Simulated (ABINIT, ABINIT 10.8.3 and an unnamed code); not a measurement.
# NaCoO2 (P6_3/mmc): Bethe-Salpeter spectra with ABINIT

Aim: follow the lowest exciton of NaCoO2 (P6_3/mmc) as the mesh is refined.

Calculated with ABINIT 10.8.3 and the unnamed code; LDA and many-body steps on it, plane waves.

## Step 1: Starting point

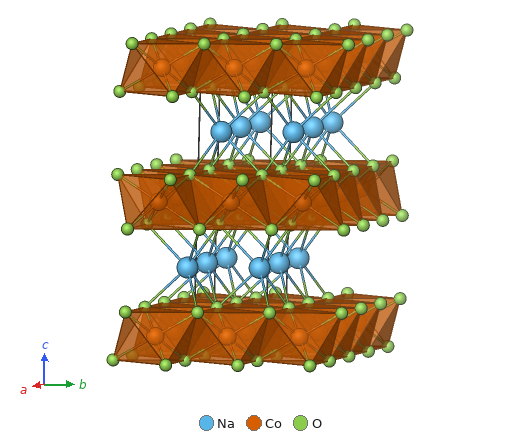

The cell as given, slightly off an axis (sodium blue, cobalt orange, oxygen green). 3×2×1 cells are drawn. Some periodic images of atoms are drawn too.

The cell and positions are those that the Materials Project relaxed with its own functionals (PBE, PBE+U or r2SCAN), kept fixed.

## Step 2: Empty states on the mesh, 3×3×1 mesh, 97 bands

This step: ABINIT 10.8.3; DFT, LDA, plane waves, norm-conserving pseudopotentials.

The sums over transitions need many empty states on a uniform mesh; this step solves for them.

Contents of run.abi:

```
acell 3*1.0 Angstrom
rprim 
  2.877190663968 0.000000000007 0.000000000000
  -1.438595331990 2.491720206524 0.000000000000
  0.000000000000 0.000000000000 10.389859300000
ntypat 3
znucl 11 27 8
natom 8
typat 1 1 2 2 3 3 3 3
xred 
  0.666666666667 0.333333333333 0.250000000000
  0.333333333333 0.666666666667 0.750000000000
  -0.000000000000 -0.000000000000 0.500000000000
  -0.000000000000 -0.000000000000 0.000000000000
  0.333333333333 0.666666666667 0.404821040000
  0.666666666667 0.333333333333 0.595178960000
  0.666666666667 0.333333333333 0.904821040000
  0.333333333333 0.666666666667 0.095178960000
pp_dirpath "pseudos"
pseudos "Na.upf, Co.upf, O.upf"
ecut 42
ngkpt 3 3 1
nshiftk 1
shiftk 0 0 0
kptopt 1
chksymbreak 0
iscf -2
irdden 1
istwfk *1
nband 97
nbdbuf 8
tolwfr 1e-09
nstep 60
prtvol 0
indata_prefix "in"
outdata_prefix "out"
tmpdata_prefix "tmp"
```

Command:

```console
> OMP_NUM_THREADS=1 mpirun -n 3 abinit run.abi > log
```

Numbers of over 12 decimals in the logs are rounded to 6 here.

Output:

```text
.Version 10.8.3 of ABINIT. v10.8.2 released Aug 2026.

 Symmetries : space group P6_3/m m c (#194); Bravais hP (primitive hexag.)
[... echo of the input left out ...]
== DATASET  1 ==================================================================
-   mpi_nproc: 3, omp_nthreads: 1 (-1 if OMP is not activated)

--- !DatasetInfo
iteration_state: {dtset: 1, }
dimensions: {natom: 8, nkpt: 3, mband: 97, nsppol: 1, nspinor: 1, nspden: 1, mpw: 6582, }
cutoff_energies: {ecut:  42.0, pawecutdg:  -1.0, }
[...]
1.32139    1.42232    1.42232    1.48988    1.48988    1.50023    1.54154    1.54154
   1.63446    1.63901    1.63901    1.65493    1.69757    1.70178    1.70178    1.76301
   1.76750
 prteigrs : prtvol=0 or 1, do not print more k-points.

== END DATASET(S) ==============================================================
================================================================================

 -outvars: echo values of variables after computation  --------
            nband          97
             nkpt           3
          spgroup         194
 [... the other variables as echoed above ...]

 Calculation completed.
```

Wall time 27 s (3 MPI ranks of Intel Xeon Platinum 8488C (Sapphire Rapids), shared host); peak memory 0.3 GiB; 81 s of CPU time.

This step gave:

```
gap                                                           : 0.8289 eV
k of the valence top                                          : 0, 0, 0
k of the conduction bottom                                    : 0.3333, 0, 0
least direct gap                                              : 0.9219 eV
k points computed                                             : 3
lowest point of the top converged band, above the valence top : 37.87 eV
```

On this mesh the gap is 0.829 eV.

The density comes from a self-consistent run that is not shown.

## Step 3: Screening, 3×3×1 mesh, 89 bands, screening to 98 eV

The RPA dielectric matrix is built and inverted for each q.

This step: RPA screening on LDA, plane waves, norm-conserving pseudopotentials.

Changes to run.abi since step 2:

```diff
@@ -26,10 +26,11 @@
 chksymbreak 0
-iscf -2
-irdden 1
 istwfk *1
-nband 97
-nbdbuf 8
-tolwfr 1e-09
-nstep 60
-prtvol 0
+occopt 1
+irdwfk 1
+optdriver 3
+nband 89
+ecuteps 3.6
+inclvkb 2
+awtr 1
+symchi 1
 indata_prefix "in"
```

Command:

```console
> OMP_NUM_THREADS=1 mpirun -n 4 abinit run.abi > log
```

Output:

```text
.Version 10.8.3 of ABINIT. v10.8.2 released Aug 2026.

 Symmetries : space group P6_3/m m c (#194); Bravais hP (primitive hexag.)
[... echo of the input left out ...]
== DATASET  1 ==================================================================
-   mpi_nproc: 4, omp_nthreads: 1 (-1 if OMP is not activated)

--- !DatasetInfo
iteration_state: {dtset: 1, }
dimensions: {natom: 8, nkpt: 3, mband: 89, nsppol: 1, nspinor: 1, nspden: 1, mpw: 6582, }
cutoff_energies: {ecut:  42.0, pawecutdg:  -1.0, }
[...]
--------------------------------------------------------------------------------
[... chi0 elements left out ...]
 For q-point:  0.000010 0.000020 0.000030
  dielectric constant =   9.3424
  dielectric constant without local fields =   9.8282

  Average fulfillment of the sum rule on Im[epsilon] for q-point    1 :     34.64  [%]
[... wings left out ...]
  q-point number  2        q = ( 0.333333, 0.000000, 0.000000) [r.l.u.]
--------------------------------------------------------------------------------
[... chi0 elements left out ...]
  Average fulfillment of the sum rule on Im[epsilon] for q-point    2 :     31.85  [%]

 [... 1 further q-points ...]
```

It took 24 s on 4 MPI ranks; peak memory 1 GiB.

This step gave:

```
ε∞ with local fields, on this mesh, along the program's q direction : 9.342
the same without local fields                                       : 9.828
plasma frequency                                                    : 37.51 eV
plane waves in the screening matrix                                 : 167
```

Local fields lower ε∞ by 5 %. On a Γ-centred mesh this coarse the value itself is usually too large, while a short band sum pulls it down.

## Step 4: Self-energy, 3×3×1 mesh, 89 bands, screening to 98 eV

The self-energy is evaluated for the states that the input lists, and the levels follow from it, in one-shot runs by the linearised quasiparticle equation.

This step: G0W0 on LDA, plane waves, norm-conserving pseudopotentials.

Changes to run.abi since step 3:

```diff
@@ -29,8 +29,17 @@
 irdwfk 1
-optdriver 3
+optdriver 4
 nband 89
+gwcalctyp 0
+ecutsigx 42
+symsigma 1
+nkptgw 2
+kptgw 
+  0.0000000000 0.0000000000 0.0000000000
+  0.3333333333 0.0000000000 0.0000000000
+bdgw 
+  37 40
+  37 40
 ecuteps 3.6
-inclvkb 2
-awtr 1
-symchi 1
+irdscr 1
+ppmodel 1
 indata_prefix "in"
```

Output:

```text
.Version 10.8.3 of ABINIT. v10.8.2 released Aug 2026.

 Symmetries : space group P6_3/m m c (#194); Bravais hP (primitive hexag.)
[... echo of the input left out ...]
== DATASET  1 ==================================================================
-   mpi_nproc: 4, omp_nthreads: 1 (-1 if OMP is not activated)

--- !DatasetInfo
iteration_state: {dtset: 1, }
dimensions: {natom: 8, nkpt: 3, mband: 89, nsppol: 1, nspinor: 1, nspden: 1, mpw: 6582, }
cutoff_energies: {ecut:  42.0, pawecutdg:  -1.0, }
[...]
Band     E0 <VxcDFT>   SigX SigC(E0)      Z dSigC/dE  Sig(E)    E-E0       E
[...]
39   7.285 -26.933 -20.826  -4.028   0.731  -0.369 -25.414   1.519   8.804
       40   7.677 -27.640 -21.766  -3.740   0.724  -0.381 -26.096   1.545   9.221

== END DATASET(S) ==============================================================
================================================================================

 -outvars: echo values of variables after computation  --------
           etotal      0.0000000000E+00
            nband          89
             nkpt           3
          spgroup         194
 [... the other variables as echoed above ...]

 Calculation completed.
```

The job ended after 10 s (4 MPI ranks; peak memory 0.67 GiB; 38 s of CPU time).

Numbers from this step:

```yaml
g0w0_gap_on_the_points_computed: 1.945 eV
starting_gap_on_the_mesh: 0.8289 eV
k_of_the_valence_top: 0, 0, 0
k_of_the_conduction_bottom: 0.3333, 0, 0
least_direct_g0w0_gap_on_the_computed_points: 1.997 eV
```

The gap on the mesh goes from 0.83 eV to 1.95 eV, a correction of +1.12 eV.

The gap opens by 1.116 eV; the next steps shift the empty bands rigidly by 1.116 eV.

## Step 5: Excitons

Light makes an electron and a hole together. The Bethe-Salpeter equation adds their screened attraction and their exchange, in a window of bands around the gap.

This step: Bethe-Salpeter equation on LDA with a scissors shift, plane waves, norm-conserving pseudopotentials.

Changes to run.abi since step 4:

```diff
@@ -29,17 +29,17 @@
 irdwfk 1
-optdriver 4
-nband 89
-gwcalctyp 0
-ecutsigx 42
-symsigma 1
-nkptgw 2
-kptgw 
-  0.0000000000 0.0000000000 0.0000000000
-  0.3333333333 0.0000000000 0.0000000000
-bdgw 
-  37 40
-  37 40
+optdriver 99
+bs_calctype 1
+mbpt_sciss 1.116 eV
+bs_loband 27
+nband 44
+bs_exchange_term 1
+bs_coulomb_term 11
+bs_coupling 0
+bs_algorithm 1
+bs_freq_mesh 0 8 0.05 eV
+zcut 0.15 eV
 ecuteps 3.6
+ecutwfn 21
+inclvkb 2
 irdscr 1
-ppmodel 1
 indata_prefix "in"
```

Output:

```text
.Version 10.8.3 of ABINIT. v10.8.2 released Aug 2026.

 Symmetries : space group P6_3/m m c (#194); Bravais hP (primitive hexag.)
[... echo of the input left out ...]
== DATASET  1 ==================================================================
-   mpi_nproc: 4, omp_nthreads: 1 (-1 if OMP is not activated)

--- !DatasetInfo
iteration_state: {dtset: 1, }
dimensions: {natom: 8, nkpt: 3, mband: 44, nsppol: 1, nspinor: 1, nspden: 1, mpw: 2310, }
cutoff_energies: {ecut:  21.0, pawecutdg:  -1.0, }
electrons: {nelect:   7.60000000E+01, charge:   0.00000000E+00, occopt:   1.00000000E+00, tsmear:   1.00000000E-02, }

 Exciton: Calculation of dielectric properties by solving the Bethe-Salpeter equation
 in frequency domain and reciprocal space on a transitions basis set.
 Based on a program developed by L. Reining, V. Olevano, F. Sottile,
 S. Albrecht, and G. Onida. Incorporated in ABINIT by M. Giantomassi.

.Using double precision arithmetic ; gwpc =  8

[... cell and pseudopotentials left out ...]
--------------------------------------------------------------------------------

 ==== K-mesh for the wavefunctions ====
 Number of points in the irreducible wedge :     3
[... list of points left out ...]
 Together with 24 symmetry operations and time-reversal symmetry
 yields     9 points in the full Brillouin Zone.

 ==== Q-mesh for the screening function ====
 Number of points in the irreducible wedge :     3
[... list of points left out ...]
 Together with 24 symmetry operations and time-reversal symmetry
 yields     9 points in the full Brillouin Zone.

 vcoul_init : cutoff-mode = AUXILIARY_FUNCTION
 q-points for optical limit:   1
     1)      0.000010    0.000020    0.000030
 setmesh: FFT mesh size selected  =    15x   15x   60
          total number of points  =        13500

 ==== Fundamental parameters for the solution of the Bethe-Salpeter equation: ====
 Algorithm: Direct diagonalization.
 Dimension of the v, W matrices,  npweps  = 167
 Cutoff for the wavefunctions,    npwwfn  = 2297
 Number of k-points in the IBZ,   nkibz   = 3
 Highest empty band included,     nband   = 44
 === Spin UP ===
 Number of resonant transitions          648
 Lowest occupied state                   27
 Highest occupied state                  38
 Lowest unoccupied state                 39
 Highest unoccupied state                44
 Minimum frequency [eV]           Emin    =   0.00
 Maximum frequency [eV]           Emax    =   8.00
 Frequency step [eV]              dE      =   0.05
 Lorentzian broadening [eV]       eta     =   0.15
 RPA L0 with KS energies and KS wavefunctions
 Scissors operator energy [eV] =          1.12
 Local fields effects (v term) included
 Excitonic effects (W term) included
 Full W_GG' included
 W is read from an external SCR file
 Resonant-only calculation (Hermitian case)

 Calculating epsilon_Macro(q-->0,w), along the following directions:
 q = (  0.749408  0.000000  0.000000) [r.l.u.]
 q = (  0.000000  0.749408  0.000000) [r.l.u.]
 q = (  0.000000  0.000000  3.124846) [r.l.u.]
 q = (  0.865342 -0.432671  0.000000) [r.l.u.]
 q = (  0.000000  0.749408  0.000000) [r.l.u.]
 q = (  0.000000  0.000000  3.124846) [r.l.u.]
 Number of electrons calculated from density =   75.7882; Expected =   76.0000
 average of density, n =  0.150774
 r_s =    1.1655
 omega_plasma =   37.4558 [eV]

. Writing resonant excitonic Hamiltonian on file out_BSR; file size=   0.00 [Gb].
 Direct diagonalization of the resonant excitonic Hamiltonian, Matrix size= 648
. Using LAPACK sequential version.
 Excitonic eigenvalues in eV up to n=   32
   0.72157   0.72473   0.74191   0.74509   0.79480   0.79742   1.26692   1.26930
   1.28243   1.29509   1.30921   1.31163   1.31761   1.32041   1.32336   1.34732
   1.34999   1.36037   1.45043   1.46659   1.51460   1.51714   1.52317   1.52519
   1.54048   1.55406   1.55522   1.55790   1.56495   1.56824   1.57422   1.57790

 First excitonic eigenvalue=    0.72 [eV]
 Last  excitonic eigenvalue=   15.70 [eV]

 GW  direct gap       2.04  0.00 [eV]
 EXC direct gap       0.72  0.00 [eV]
 EXC binding energy   1.32  0.00 [eV]

 Excitonic eigenvalues up to the GW energy gap [eV]
  1 (  0.72  0.00)
  2 (  0.72  0.00)
  3 (  0.74  0.00)
  4 (  0.75  0.00)
  5 (  0.79  0.00)
  6 (  0.80  0.00)
[...]
56 (  2.00  0.00)
 57 (  2.01  0.00)
 58 (  2.01  0.00)

 Macroscopic dielectric function:
 omega [eV] <KS_RPA_nlf>  <GW_RPA_nlf>  <BSE>
   0.0000   7.8665   0.0000   5.5280   0.0000   6.8534   0.0000
   0.0500   7.8726   0.0392   5.5291   0.0064   6.8565   0.0195
   0.1000   7.8909   0.0792   5.5322   0.0128   6.8659   0.0391
   0.1500   7.9218   0.1211   5.5375   0.0193   6.8818   0.0592
   0.2000   7.9659   0.1658   5.5449   0.0259   6.9041   0.0800
   0.2500   8.0240   0.2148   5.5546   0.0326   6.9333   0.1017
   0.3000   8.0973   0.2694   5.5664   0.0395   6.9696   0.1247
   0.3500   8.1874   0.3320   5.5805   0.0465   7.0134   0.1492
   0.4000   8.2962   0.4053   5.5970   0.0538   7.0652   0.1756
   0.4500   8.4262   0.4934   5.6159   0.0613   7.1257   0.2045

 Writing KS-RPA macroscopic dielectric function without local fields to file: out_RPA_NLF_MDF
 Writing GW-RPA macroscopic dielectric function without local fields to file: out_GW_NLF_MDF
 Writing EXC Macroscopic dielectric function to file: out_EXC_MDF

== END DATASET(S) ==============================================================
================================================================================

 -outvars: echo values of variables after computation  --------
           etotal      0.0000000000E+00
            nband          44
             nkpt           3
          spgroup         194
 [... the other variables as echoed above ...]

 Calculation completed.
```

Elapsed: 22 s, on 4 MPI ranks; peak memory 0.42 GiB; 87 s of CPU time.

This step gave:

- direct gap of the transition levels: 2.038 eV
- transitions in the window: 648
- first strong exciton (over a fiftieth of the strongest listed): 1.295 eV
- lowest state: 0.7216 eV
- binding of the lowest state below the direct gap: 1.316 eV
- Coulomb term of one mesh cell: 0.5002 eV

The lowest state lies at 0.722 eV, 1.316 eV under the direct gap.

Lines within 3 meV are set at the lowest of them, and the highest group, which the list may cut short, is left out; lines within 3 meV are set at the lowest of them, and the highest group, which the list may cut short, is left out. Exciton lines, with heights relative to the strongest:

```
position (eV)  lines merged  oscillator strength, relative
        0.722             1                            0.0
        0.725             1                            0.0
        0.742             1                            0.0
        0.745             1                            0.0
        0.795             2                            0.0
        1.267             2                            0.1
        1.282             1                            0.0
        1.295             1                            100
        1.309             2                             99
```

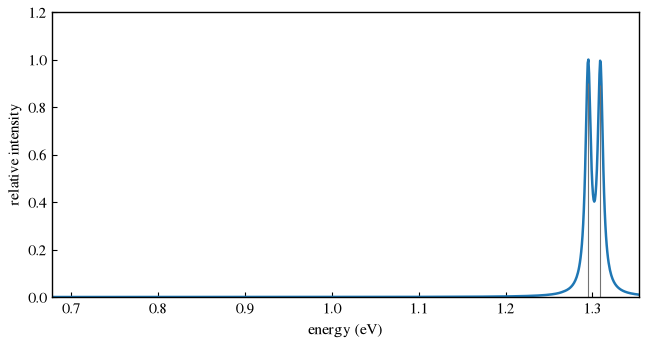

The exciton spectrum, broadened with Lorentzians of width 0.0073 eV; bars mark the lines.

The ε₂ has structure finer than the step of the table below, so its rows give means over 0.5 eV, whole bins alone (the curve runs from 0 to 7.95 eV). Peaks (eV: height): BSE 1.55: 7.90, 2.20: 10.8, 4.20: 15.3, 6.70: 3.75; no electron-hole interaction 2.55: 7.67, 3.15: 8.91, 5.20: 11.2, 6.40: 9.02; Kohn-Sham, no shift 1.45: 7.57, 2.05: 8.85, 4.10: 11.3, 5.30: 8.99.

Mean over the three Cartesian directions of q; broadening 0.15 eV; transition window only. Limits: finite bands, cutoff and mesh; no spin polarisation; d states lean on the start; coarse k mesh. ε₂ against photon energy; means over each step:

```
photon energy (eV)    BSE  no electron-hole interaction  Kohn-Sham, no shift
               0.5  0.254                        0.0707                0.756
               1.0   1.45                         0.188                 3.68
               1.5   5.93                         0.580                 5.91
               2.0   6.79                          3.21                 6.35
               2.5   3.67                          5.77                 1.67
               3.0   1.01                          6.26                0.751
               3.5   1.11                          2.69                 1.67
               4.0   7.46                         0.813                 7.85
               4.5   7.42                          1.27                 6.89
               5.0   3.28                          6.07                 5.80
               5.5   2.79                          8.20                 7.64
               6.0   1.59                          5.20                 3.74
               6.5   2.69                          8.11                 1.42
               7.0   2.06                          4.38                0.640
               7.5  0.616                          1.79                0.651
```

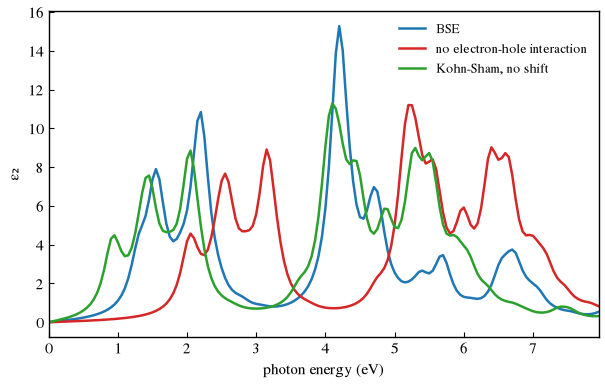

ε₂, plotted against photon energy.

(Part 1 of 3 ends here.)

[Paths, hosts, dates, memory and timing lines, banners, echoed tables and standing remarks are left out of the program output.]

[Logs are printed without paths, hosts, clocks, repeated set-up lines and the standing remarks that a program may print on its own settings, such as how far it seeks lower states.]

[Runs of the session that timed out or met a known fault of the program may be left out.]

[Hosts, paths, dates, database ids (printed as entryN), source tags and the programs' standing remarks are cut or masked in the printed files.]

[G0W0 gaps are taken among the corrected bands and points alone; a level outside them can change the order at an edge.]

[Where the unnamed code stands beside ABINIT at settings called matched, ABINIT's density can come from a denser mesh and the files from another edition; pairs whose starting gaps differed by over 0.03 eV were left out, so agreement reads better than it is.]
